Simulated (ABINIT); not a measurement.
# MgO (P6_3/mmc): bands and cutoff in G0W0 with ABINIT, part 2 of 2

What does each rung of G0W0 on MgO (P6_3/mmc) cost, and what does it buy?

ABINIT 10.8.3; LDA and many-body steps on it, plane waves. Known limits of the many-body steps: not at the basis limit; coarse k mesh.

So far. Step 3 (Screening, 3×3×4 mesh, 155 bands, screening to 149.7 eV): Local fields lower ε∞ by 7 %. On a Γ-centred mesh this coarse the value itself is usually too large, while a short band sum pulls it down. Step 4 (155 bands, 149.7 eV): The gap on the mesh goes from 3.37 eV to 5.65 eV, a correction of +2.29 eV.

## 6. 237 bands, 203.5 eV

This step: G0W0 on LDA, plane waves, norm-conserving pseudopotentials.

File run.abi:

```
acell 3*1.0 Angstrom
rprim 
  3.486377862706 0.000000000024 0.000000000000
  -1.743188931373 3.019291796283 0.000000000000
  0.000000000000 0.000000000000 4.178041220000
ntypat 2
znucl 12 8
natom 4
typat 1 1 2 2
xred 
  0.666666666667 0.333333333333 0.750000000000
  0.333333333333 0.666666666667 0.250000000000
  0.666666666667 0.333333333333 0.250000000000
  0.333333333333 0.666666666667 0.750000000000
pp_dirpath "pseudos"
pseudos "Mg.upf, O.upf"
ecut 38
ngkpt 3 3 4
nshiftk 1
shiftk 0 0 0
kptopt 1
chksymbreak 0
istwfk *1
occopt 1
irdwfk 1
optdriver 4
nband 237
gwcalctyp 0
ecutsigx 38
symsigma 1
nkptgw 2
kptgw 
  0.0000000000 0.0000000000 0.0000000000
  0.0000000000 0.0000000000 0.5000000000
bdgw 
  14 18
  13 18
ecuteps 7.48
irdscr 1
ppmodel 1
indata_prefix "in"
outdata_prefix "out"
tmpdata_prefix "tmp"
```

Started as:

```sh
> OMP_NUM_THREADS=1 mpirun -n 4 abinit run.abi > log
```

Output:

```text
.Version 10.8.3 of ABINIT. v10.8.2 released Aug 2026.

 Symmetries : space group P6_3/m m c (#194); Bravais hP (primitive hexag.)
[... echo of the input left out ...]
== DATASET  1 ==================================================================
-   mpi_nproc: 4, omp_nthreads: 1 (-1 if OMP is not activated)

--- !DatasetInfo
iteration_state: {dtset: 1, }
dimensions: {natom: 4, nkpt: 9, mband: 237, nsppol: 1, nspinor: 1, nspden: 1, mpw: 3333, }
cutoff_energies: {ecut:  38.0, pawecutdg:  -1.0, }
electrons: {nelect:   3.20000000E+01, charge:   0.00000000E+00, occopt:   1.00000000E+00, tsmear:   1.00000000E-02, }

 SIGMA: Calculation of the GW corrections

 Based on a program developped by R.W. Godby, V. Olevano, G. Onida, and L. Reining.
 Incorporated in ABINIT by V. Olevano, G.-M. Rignanese, and M. Torrent.
.Using double precision arithmetic ; gwpc =  8

[... cell and pseudopotentials left out ...]
--------------------------------------------------------------------------------

 ==== K-mesh for the wavefunctions ====
 Number of points in the irreducible wedge :     9
[... list of points left out ...]
 Together with 24 symmetry operations and time-reversal symmetry
 yields    36 points in the full Brillouin Zone.

 ==== Q-mesh for screening function ====
 Number of points in the irreducible wedge :     9
[... list of points left out ...]
 Together with 24 symmetry operations and time-reversal symmetry
 yields    36 points in the full Brillouin Zone.

 vcoul_init : cutoff-mode = AUXILIARY_FUNCTION
 q-points for optical limit:   1
     1)      0.000010    0.000020    0.000030
 setmesh: FFT mesh size selected  =    36x   36x   48
          total number of points  =        62208

 Number of electrons calculated from density =   32.0000; Expected =   32.0000
[...]
number of omega for Sigma on real axis              0
 max omega for Sigma on real axis  [eV]           0.00
 zcut for avoiding poles [eV]                     0.10

 EPSILON^-1 parameters (SCR file):
 dimension of the eps^-1 matrix on file            279
 dimension of the eps^-1 matrix used               279
 number of plane-waves for wavefunctions          3327
 number of bands                                   237
 number of q-points in IBZ                           9
 number of frequencies                               2
 number of real frequencies                          1
 number of imag frequencies                          1

 matrix elements of self-energy operator (all in [eV])

 Perturbative Calculation

--- !SelfEnergy_ee
iteration_state: {dtset: 1, }
kpoint     : [   0.000,    0.000,    0.000, ]
spin       : 1
KS_gap     :    3.366
QP_gap     :    5.768
Delta_QP_KS:    2.401
data: !SigmaeeData |
     Band     E0 <VxcDFT>   SigX SigC(E0)      Z dSigC/dE  Sig(E)    E-E0       E
       14   2.123 -18.920 -24.451   3.748   0.799  -0.252 -20.345  -1.424   0.699
       15   2.123 -18.920 -24.451   3.748   0.799  -0.252 -20.345  -1.424   0.699
       16   2.920 -19.927 -25.206   3.673   0.800  -0.250 -21.212  -1.285   1.635
[...]
--- !SelfEnergy_ee
iteration_state: {dtset: 1, }
kpoint     : [   0.000,    0.000,    0.500, ]
spin       : 1
KS_gap     :    7.649
QP_gap     :   10.456
Delta_QP_KS:    2.807
data: !SigmaeeData |
     Band     E0 <VxcDFT>   SigX SigC(E0)      Z dSigC/dE  Sig(E)    E-E0       E
[...]
17   9.284 -12.548  -7.592  -3.380   0.847  -0.181 -11.214   1.334  10.618
       18   9.284 -12.548  -7.592  -3.380   0.847  -0.181 -11.214   1.334  10.618

== END DATASET(S) ==============================================================
================================================================================

 -outvars: echo values of variables after computation  --------
           etotal      0.0000000000E+00
            nband         237
             nkpt           9
          spgroup         194
 [... the other variables as echoed above ...]

 Calculation completed.
```

Run time: 24 s. Hardware: 4 MPI ranks of Arm Neoverse V1, shared host; peak memory 1.2 GiB.

Numbers from this step:

| Property | Result |
| --- | --- |
| G0W0 gap on the points computed | 5.768 eV |
| starting gap on the mesh | 3.366 eV |
| k of the valence top | 0, 0, 0 |
| k of the conduction bottom | 0, 0, 0 |
| Z at the valence top | 0.8 |
| Z at the conduction bottom | 0.858 |
| least direct G0W0 gap on the computed points | 5.768 eV |

Against G0W0 in ABINIT (3×3×4 mesh, 155 bands, screening to 149.7 eV, Godby-Needs plasmon pole), the gap moves by +0.115 eV.

## 7. Screening, 3×3×4 mesh, 353 bands, screening to 269.4 eV

This step: RPA screening on LDA, plane waves, norm-conserving pseudopotentials.

run.abi, as its differences from that of step 6:

```diff
@@ -25,17 +25,8 @@
 irdwfk 1
-optdriver 4
-nband 237
-gwcalctyp 0
-ecutsigx 38
-symsigma 1
-nkptgw 2
-kptgw 
-  0.0000000000 0.0000000000 0.0000000000
-  0.0000000000 0.0000000000 0.5000000000
-bdgw 
-  14 18
-  13 18
-ecuteps 7.48
-irdscr 1
-ppmodel 1
+optdriver 3
+nband 353
+ecuteps 9.9
+inclvkb 2
+awtr 1
+symchi 1
 indata_prefix "in"
```

Output:

```text
.Version 10.8.3 of ABINIT. v10.8.2 released Aug 2026.

 Symmetries : space group P6_3/m m c (#194); Bravais hP (primitive hexag.)
[... echo of the input left out ...]
== DATASET  1 ==================================================================
-   mpi_nproc: 4, omp_nthreads: 1 (-1 if OMP is not activated)

--- !DatasetInfo
iteration_state: {dtset: 1, }
dimensions: {natom: 4, nkpt: 9, mband: 353, nsppol: 1, nspinor: 1, nspden: 1, mpw: 3333, }
cutoff_energies: {ecut:  38.0, pawecutdg:  -1.0, }
[...]
--------------------------------------------------------------------------------
[... chi0 elements left out ...]
 For q-point:  0.000010 0.000020 0.000030
  dielectric constant =   2.9943
  dielectric constant without local fields =   3.2422

  Average fulfillment of the sum rule on Im[epsilon] for q-point    1 :     87.76  [%]
[... wings left out ...]
  q-point number  2        q = ( 0.333333, 0.000000, 0.000000) [r.l.u.]
--------------------------------------------------------------------------------
[... chi0 elements left out ...]
  Average fulfillment of the sum rule on Im[epsilon] for q-point    2 :     91.86  [%]

 [... 7 further q-points ...]
```

It took 2.9 min on 4 MPI ranks; peak memory 1.7 GiB.

Numbers from this step:

- ε∞ with local fields, on this mesh, along the program's q direction: 2.994
- the same without local fields: 3.242
- plasma frequency: 31.67 eV
- plane waves in the screening matrix: 443

## 8. 353 bands, 269.4 eV

This step: G0W0 on LDA, plane waves, norm-conserving pseudopotentials.

run.abi, as its differences from that of step 7:

```diff
@@ -25,8 +25,17 @@
 irdwfk 1
-optdriver 3
+optdriver 4
 nband 353
+gwcalctyp 0
+ecutsigx 38
+symsigma 1
+nkptgw 2
+kptgw 
+  0.0000000000 0.0000000000 0.0000000000
+  0.0000000000 0.0000000000 0.5000000000
+bdgw 
+  14 18
+  13 18
 ecuteps 9.9
-inclvkb 2
-awtr 1
-symchi 1
+irdscr 1
+ppmodel 1
 indata_prefix "in"
```

Output:

```text
.Version 10.8.3 of ABINIT. v10.8.2 released Aug 2026.

 Symmetries : space group P6_3/m m c (#194); Bravais hP (primitive hexag.)
[... echo of the input left out ...]
== DATASET  1 ==================================================================
-   mpi_nproc: 4, omp_nthreads: 1 (-1 if OMP is not activated)

--- !DatasetInfo
iteration_state: {dtset: 1, }
dimensions: {natom: 4, nkpt: 9, mband: 353, nsppol: 1, nspinor: 1, nspden: 1, mpw: 3333, }
cutoff_energies: {ecut:  38.0, pawecutdg:  -1.0, }
[...]
Band     E0 <VxcDFT>   SigX SigC(E0)      Z dSigC/dE  Sig(E)    E-E0       E
[...]
17   9.284 -12.548  -7.592  -3.450   0.846  -0.182 -11.274   1.274  10.558
       18   9.284 -12.548  -7.592  -3.450   0.846  -0.182 -11.274   1.274  10.558

== END DATASET(S) ==============================================================
================================================================================

 -outvars: echo values of variables after computation  --------
           etotal      0.0000000000E+00
            nband         353
             nkpt           9
          spgroup         194
 [... the other variables as echoed above ...]

 Calculation completed.
```

It took 82 s on 4 MPI ranks; peak memory 1.9 GiB.

Numbers from this step:

| Item | Value |
| --- | --- |
| G0W0 gap on the points computed | 5.847 eV |
| starting gap on the mesh | 3.366 eV |
| k of the valence top | 0, 0, 0 |
| k of the conduction bottom | 0, 0, 0 |
| least direct G0W0 gap on the computed points | 5.847 eV |

Against G0W0 in ABINIT (3×3×4 mesh, 237 bands, screening to 203.5 eV, Godby-Needs plasmon pole), the gap moves by +0.079 eV.

## 9. Screening, 3×3×4 mesh, 534 bands, screening to 359.2 eV

This step: RPA screening on LDA, plane waves, norm-conserving pseudopotentials.

run.abi, as its differences from that of step 8:

```diff
@@ -25,17 +25,8 @@
 irdwfk 1
-optdriver 4
-nband 353
-gwcalctyp 0
-ecutsigx 38
-symsigma 1
-nkptgw 2
-kptgw 
-  0.0000000000 0.0000000000 0.0000000000
-  0.0000000000 0.0000000000 0.5000000000
-bdgw 
-  14 18
-  13 18
-ecuteps 9.9
-irdscr 1
-ppmodel 1
+optdriver 3
+nband 534
+ecuteps 13.2
+inclvkb 2
+awtr 1
+symchi 1
 indata_prefix "in"
```

Output:

```text
.Version 10.8.3 of ABINIT. v10.8.2 released Aug 2026.

 Symmetries : space group P6_3/m m c (#194); Bravais hP (primitive hexag.)
[... echo of the input left out ...]
== DATASET  1 ==================================================================
-   mpi_nproc: 4, omp_nthreads: 1 (-1 if OMP is not activated)

--- !DatasetInfo
iteration_state: {dtset: 1, }
dimensions: {natom: 4, nkpt: 9, mband: 534, nsppol: 1, nspinor: 1, nspden: 1, mpw: 3333, }
cutoff_energies: {ecut:  38.0, pawecutdg:  -1.0, }
[...]
--------------------------------------------------------------------------------
[... chi0 elements left out ...]
 For q-point:  0.000010 0.000020 0.000030
  dielectric constant =   2.9928
  dielectric constant without local fields =   3.2430

  Average fulfillment of the sum rule on Im[epsilon] for q-point    1 :     96.22  [%]
[... wings left out ...]
  q-point number  2        q = ( 0.333333, 0.000000, 0.000000) [r.l.u.]
--------------------------------------------------------------------------------
[... chi0 elements left out ...]
  Average fulfillment of the sum rule on Im[epsilon] for q-point    2 :     99.57  [%]

 [... 7 further q-points ...]
```

The job ended after 8.3 min (4 MPI ranks; peak memory 2.6 GiB).

This step gave:

| Quantity | Value |
| --- | --- |
| ε∞ with local fields, on this mesh, along the program's q direction | 2.993 |
| the same without local fields | 3.243 |
| plasma frequency | 31.67 eV |
| plane waves in the screening matrix | 709 |

## 10. 534 bands, 359.2 eV

This step: G0W0 on LDA, plane waves, norm-conserving pseudopotentials.

run.abi, as its differences from that of step 9:

```diff
@@ -25,8 +25,17 @@
 irdwfk 1
-optdriver 3
+optdriver 4
 nband 534
+gwcalctyp 0
+ecutsigx 38
+symsigma 1
+nkptgw 2
+kptgw 
+  0.0000000000 0.0000000000 0.0000000000
+  0.0000000000 0.0000000000 0.5000000000
+bdgw 
+  14 18
+  13 18
 ecuteps 13.2
-inclvkb 2
-awtr 1
-symchi 1
+irdscr 1
+ppmodel 1
 indata_prefix "in"
```

Output:

```text
.Version 10.8.3 of ABINIT. v10.8.2 released Aug 2026.

 Symmetries : space group P6_3/m m c (#194); Bravais hP (primitive hexag.)
[... echo of the input left out ...]
== DATASET  1 ==================================================================
-   mpi_nproc: 4, omp_nthreads: 1 (-1 if OMP is not activated)

--- !DatasetInfo
iteration_state: {dtset: 1, }
dimensions: {natom: 4, nkpt: 9, mband: 534, nsppol: 1, nspinor: 1, nspden: 1, mpw: 3333, }
cutoff_energies: {ecut:  38.0, pawecutdg:  -1.0, }
[...]
Band     E0 <VxcDFT>   SigX SigC(E0)      Z dSigC/dE  Sig(E)    E-E0       E
[...]
17   9.284 -12.548  -7.592  -3.513   0.845  -0.183 -11.327   1.221  10.505
       18   9.284 -12.548  -7.592  -3.513   0.845  -0.183 -11.327   1.221  10.505

== END DATASET(S) ==============================================================
================================================================================

 -outvars: echo values of variables after computation  --------
           etotal      0.0000000000E+00
            nband         534
             nkpt           9
          spgroup         194
 [... the other variables as echoed above ...]

 Calculation completed.
```

Wall time 5.1 min (4 MPI ranks); peak memory 3.3 GiB; 20 min of CPU time.

Numbers from this step:

| Property | Result |
| --- | --- |
| G0W0 gap on the points computed | 5.909 eV |
| starting gap on the mesh | 3.366 eV |
| k of the valence top | 0, 0, 0 |
| k of the conduction bottom | 0, 0, 0 |
| least direct G0W0 gap on the computed points | 5.909 eV |

Against G0W0 in ABINIT (3×3×4 mesh, 353 bands, screening to 269.4 eV, Godby-Needs plasmon pole), the gap moves by +0.062 eV.

## 11. Screening, 3×3×4 mesh, 785 bands, screening to 466.9 eV

This step: RPA screening on LDA, plane waves, norm-conserving pseudopotentials.

run.abi, as its differences from that of step 10:

```diff
@@ -25,17 +25,8 @@
 irdwfk 1
-optdriver 4
-nband 534
-gwcalctyp 0
-ecutsigx 38
-symsigma 1
-nkptgw 2
-kptgw 
-  0.0000000000 0.0000000000 0.0000000000
-  0.0000000000 0.0000000000 0.5000000000
-bdgw 
-  14 18
-  13 18
-ecuteps 13.2
-irdscr 1
-ppmodel 1
+optdriver 3
+nband 785
+ecuteps 17.16
+inclvkb 2
+awtr 1
+symchi 1
 indata_prefix "in"
```

Output:

```text
.Version 10.8.3 of ABINIT. v10.8.2 released Aug 2026.

 Symmetries : space group P6_3/m m c (#194); Bravais hP (primitive hexag.)
[... echo of the input left out ...]
== DATASET  1 ==================================================================
-   mpi_nproc: 4, omp_nthreads: 1 (-1 if OMP is not activated)

--- !DatasetInfo
iteration_state: {dtset: 1, }
dimensions: {natom: 4, nkpt: 9, mband: 785, nsppol: 1, nspinor: 1, nspden: 1, mpw: 3333, }
cutoff_energies: {ecut:  38.0, pawecutdg:  -1.0, }
[...]
--------------------------------------------------------------------------------
[... chi0 elements left out ...]
 For q-point:  0.000010 0.000020 0.000030
  dielectric constant =   2.9922
  dielectric constant without local fields =   3.2434

  Average fulfillment of the sum rule on Im[epsilon] for q-point    1 :    102.70  [%]
[... wings left out ...]
  q-point number  2        q = ( 0.333333, 0.000000, 0.000000) [r.l.u.]
--------------------------------------------------------------------------------
[... chi0 elements left out ...]
  Average fulfillment of the sum rule on Im[epsilon] for q-point    2 :    105.42  [%]

 [... 7 further q-points ...]
```

Wall time 24 min (4 MPI ranks); peak memory 4.3 GiB.

Numbers from this step:

* ε∞ with local fields, on this mesh, along the program's q direction: 2.992
* the same without local fields: 3.243
* plasma frequency: 31.67 eV
* plane waves in the screening matrix: 999

## 12. 785 bands, 466.9 eV

This step: G0W0 on LDA, plane waves, norm-conserving pseudopotentials.

run.abi, as its differences from that of step 11:

```diff
@@ -25,8 +25,17 @@
 irdwfk 1
-optdriver 3
+optdriver 4
 nband 785
+gwcalctyp 0
+ecutsigx 38
+symsigma 1
+nkptgw 2
+kptgw 
+  0.0000000000 0.0000000000 0.0000000000
+  0.0000000000 0.0000000000 0.5000000000
+bdgw 
+  14 18
+  13 18
 ecuteps 17.16
-inclvkb 2
-awtr 1
-symchi 1
+irdscr 1
+ppmodel 1
 indata_prefix "in"
```

Output:

```text
.Version 10.8.3 of ABINIT. v10.8.2 released Aug 2026.

 Symmetries : space group P6_3/m m c (#194); Bravais hP (primitive hexag.)
[... echo of the input left out ...]
== DATASET  1 ==================================================================
-   mpi_nproc: 4, omp_nthreads: 1 (-1 if OMP is not activated)

--- !DatasetInfo
iteration_state: {dtset: 1, }
dimensions: {natom: 4, nkpt: 9, mband: 785, nsppol: 1, nspinor: 1, nspden: 1, mpw: 3333, }
cutoff_energies: {ecut:  38.0, pawecutdg:  -1.0, }
[...]
Band     E0 <VxcDFT>   SigX SigC(E0)      Z dSigC/dE  Sig(E)    E-E0       E
[...]
17   9.284 -12.548  -7.592  -3.555   0.845  -0.183 -11.363   1.185  10.469
       18   9.284 -12.548  -7.592  -3.555   0.845  -0.183 -11.363   1.185  10.469

== END DATASET(S) ==============================================================
================================================================================

 -outvars: echo values of variables after computation  --------
           etotal      0.0000000000E+00
            nband         785
             nkpt           9
          spgroup         194
 [... the other variables as echoed above ...]

 Calculation completed.
```

The job ended after 15 min (4 MPI ranks; peak memory 6.1 GiB).

Numbers from this step:

- G0W0 gap on the points computed: 5.948 eV
- starting gap on the mesh: 3.366 eV
- k of the valence top: 0, 0, 0
- k of the conduction bottom: 0, 0, 0
- least direct G0W0 gap on the computed points: 5.948 eV

Against G0W0 in ABINIT (3×3×4 mesh, 534 bands, screening to 359.2 eV, Godby-Needs plasmon pole), the gap moves by +0.039 eV.

## 13. The runs together

Times are wall times on 4 MPI ranks of Arm Neoverse V1, shared host. The host was busy with other work, so they are no guide to cost. A run's time includes the screening step that it read.

```
                run   mesh  bands  screening cutoff (eV)  DFT gap (eV)  gap on the mesh (eV)  direct (eV)  ε∞ used     time
155 bands, 149.7 eV  3×3×4    155                  149.7         3.366                 5.653        5.653     3.00     41 s
237 bands, 203.5 eV  3×3×4    237                  203.5         3.366                 5.768        5.768     3.00     88 s
353 bands, 269.4 eV  3×3×4    353                  269.4         3.366                 5.847        5.847     2.99  4.2 min
534 bands, 359.2 eV  3×3×4    534                  359.2         3.366                 5.909        5.909     2.99   13 min
785 bands, 466.9 eV  3×3×4    785                  466.9         3.366                 5.948        5.948     2.99   39 min
```

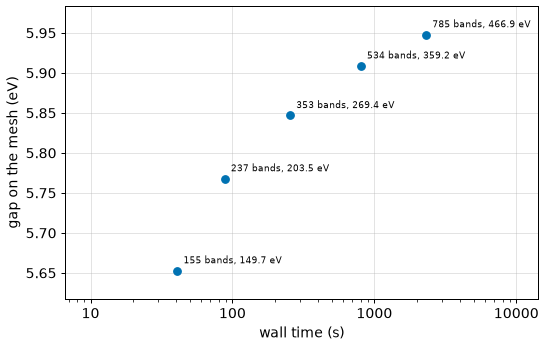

Result against wall time.

## 14. Outcome

| Quantity | Value |
| --- | --- |
| 155 bands, 149.7 eV | 5.653 eV |
| 237 bands, 203.5 eV | 5.768 eV |
| 353 bands, 269.4 eV | 5.847 eV |
| 534 bands, 359.2 eV | 5.909 eV |
| 785 bands, 466.9 eV | 5.948 eV |
| known limits | not at the basis limit; coarse k mesh |

**Reading.** From the first rung to the last the gap moves by +0.29 eV for 57 times the time. In the G0W0 runs levels were corrected at 2 k points alone, so a gap called «on the mesh» is the least over those, and an edge elsewhere would be missed. The 3×3×4 mesh is coarse for this cell, which bears on the long-range parts of exchange and screening.

[Paths, hosts, dates, memory and timing lines, banners, echoed tables and standing remarks are left out of the program output.]

[Logs are printed without paths, hosts, clocks, repeated set-up lines and the standing remarks that a program may print on its own settings, such as how far it seeks lower states.]

[Runs of the session that timed out or met a known fault of the program may be left out.]

[Hosts, paths, dates, database ids (printed as entryN), source tags and the programs' standing remarks are cut or masked in the printed files.]

[G0W0 gaps are taken among the corrected bands and points alone; a level outside them can change the order at an edge.]

[Where the unnamed code stands beside ABINIT at settings called matched, ABINIT's density can come from a denser mesh and the files from another edition; pairs whose starting gaps differed by over 0.03 eV were left out, so agreement reads better than it is.]
